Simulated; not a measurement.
## HfO2 (P4_2/nmc): ε∞ along the axis against volume, fitted and tested on a withheld row

System: HfO2 (P4_2/nmc), 4 O and 2 Hf in the cell. From the study “Phonons of HfO2 (P4_2/nmc) against volume”.

Method: DFT LDA, scalar-relativistic, plane waves, PAW; PAW set soft_1. Settings shared by all rows: cutoff 420 eV. Spin-orbit coupling is left out, which can matter for the heavy elements here. The PAW files were made for PBE; the program adapts parts of them to the functional of the run, but their partial waves stay those of PBE, an approximation that was not tested in this session. Only the zone centre was solved, so an instability at another wavevector cannot show here.

Each row is one cell with its response, relaxed at fixed volume as far as symmetry leaves anything free; energies are extrapolated to zero smearing, and E0 is that at rest; the axis is the Cartesian z axis of the cell; imaginary frequencies occur in the series; shape and atoms are relaxed in each cell where symmetry leaves them free.

Results; the value marked ? is withheld:

```tsv
volume (Å³/atom)	ε∞ along the axis
9.5793	5.2432
9.7922	5.1653
10.005	5.0923
10.218	5.0238
10.431	4.9585
10.537	?
10.644	4.8979
10.857	4.8404
11.069	4.7859
11.282	4.7341
```

Choose a law, fit it, and give the withheld ε∞ along the axis (volume = 10.537 Å³/atom).

**Law.** No simple law fixes how ε∞ follows the volume; over a few percent its logarithm is smooth, so a cubic in u = ln(V/10.537) is fitted. In symbols, ln ε∞ = c0 + c1 u + c2 u² + c3 u³.

**Fit.** Least squares on 9 rows gives c0 = 1.59495, c1 = -0.612442, c2 = 0.378902 and c3 = -0.194039.

```tsv
volume (Å³/atom)	ln ε∞	computed	fit	computed − fit
9.5793	1.6569	5.2432	5.24312	0.00008
9.7922	1.6420	5.1653	5.16528	0.00002
10.005	1.6277	5.0923	5.09227	0.00003
10.218	1.6142	5.0238	5.02357	0.00023
10.431	1.6011	4.9585	4.95889	-0.00039
10.644	1.5888	4.8979	4.89787	0.00003
10.857	1.5770	4.8404	4.84023	0.00017
11.069	1.5657	4.7859	4.78593	-0.00003
11.282	1.5548	4.7341	4.73422	-0.00012
```

At u = 0 the slope d ln ε∞ / d ln V is -0.612, so ε∞ falls as the cell expands.

**Prediction.** At volume = 10.537 Å³/atom, the fit gives ln ε∞ = 1.5950, so the law predicts 4.92808. The computed value is 4.9278, 0.00028 below the prediction (under 0.1 % of it). The row lies between fitted rows, so this is an interpolation.

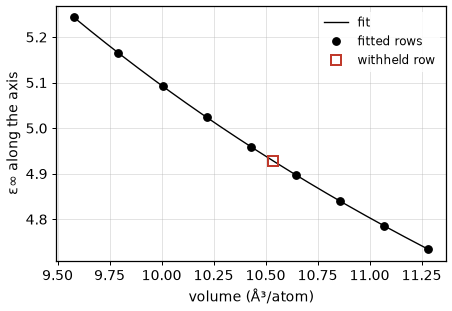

The rows, the fitted law and the withheld row.

Measured cost of this study's runs, whether or not they are used above (LDA, HfO2, 6 atoms, cutoff 420 eV), all on 8 threads of Arm Neoverse V2, shared host:

| run | k-mesh | runs | wall time |
| --- | --- | --- | --- |
| cell relaxation | 6×6×6 | 1 | 9.8 s |
| cell relaxation | 8×8×6 | 10 | 3.8 to 15 s each |
| DFPT phonons and Raman tensors | 8×8×6 | 1 | 4.5 min |
| DFPT phonons | 8×8×6 | 9 | 93 s to 1.7 min each |

[Logs are printed without paths, hosts, clocks, repeated set-up lines and the standing remarks that a program may print on its own settings, such as how far it seeks lower states.]

[Hosts, paths, dates, database ids (printed as entryN), source tags and the programs' standing remarks are cut or masked in the printed files.]
